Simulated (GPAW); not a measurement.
# Energy loss in Ta at growing momentum

Ta, cubic, space group Im3̄m (No. 229); a = 3.303 Å. GPAW computed the loss function with PBE in the random-phase approximation, with local fields, on 21 × 21 × 21 k-points and with Lorentzian lines of 0.30 eV full width. Each curve belongs to one momentum that the fast electron hands over, and is widened by a Gaussian of 0.8 eV, much as a spectrometer would do.

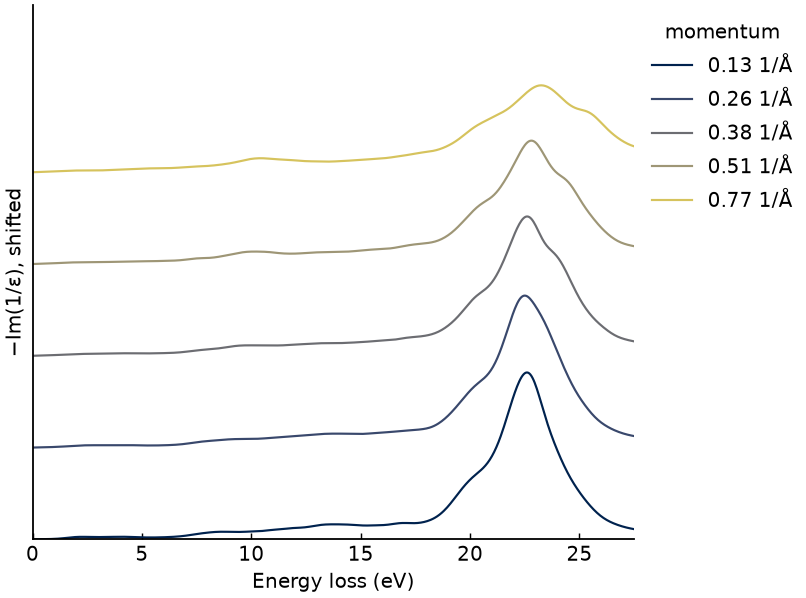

| momentum (1/Å) | highest point (eV) | its height |
| --- | --- | --- |
| 0.13 | 22.6 | 4.44 |
| 0.26 | 22.5 | 4.04 |
| 0.38 | 22.6 | 3.70 |
| 0.51 | 22.8 | 3.28 |
| 0.77 | 23.2 | 2.31 |

The highest point moves up with momentum, from 22.6 to 23.2 eV. Its height falls with each step. The momentum points along a face diagonal of the cube.

The run also holds a curve at 0.90 1/Å, not shown here.

Measured cost of this study's runs, whether or not they are used above (GPAW, PBE, Ta, 1 atom, cutoff 500 eV), all on 1 thread of Arm Neoverse V2, shared host:

| run | k-mesh | local-field cutoff | wall time |
| --- | --- | --- | --- |
| SCF | 9×9×9 | – | 3.9 s |
| states at fixed density | 21×21×21 | – | 32 s |
| loss spectrum | 21×21×21 | 50 eV | 2 min |

Each time is that of one step. Some steps read the files of earlier runs, which need not all be listed here.
